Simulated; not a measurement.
# Electronic density of states of MgTi₂S₄ bilayer

MgTi₂S₄ bilayer; a = 3.505 Å in the plane. Computed with LDA (a plane-wave cutoff of 420 eV and 12 × 12 × 1 k-points). The curves are smoothed (Gaussian, σ = 0.1 eV). Zero is the Fermi level.

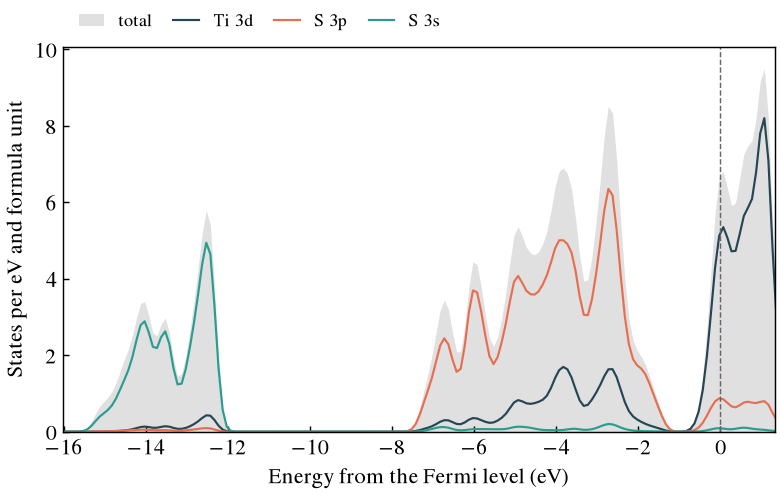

At the Fermi level the density of states is 7.2 states per eV and formula unit, mostly Ti 3d (77 %) with S 3p (13 %). The highest peak of filled states in the plot, at about −2.7 eV, is mainly S 3p (75 %) with Ti 3d (19 %).

The run (SCF, states at listed k-points and DOS, LDA, MgTi2S4, 14 atoms, k-mesh 12×12×1, cutoff 420 eV) took 64 s on 8 threads of Arm Neoverse V2, shared host.
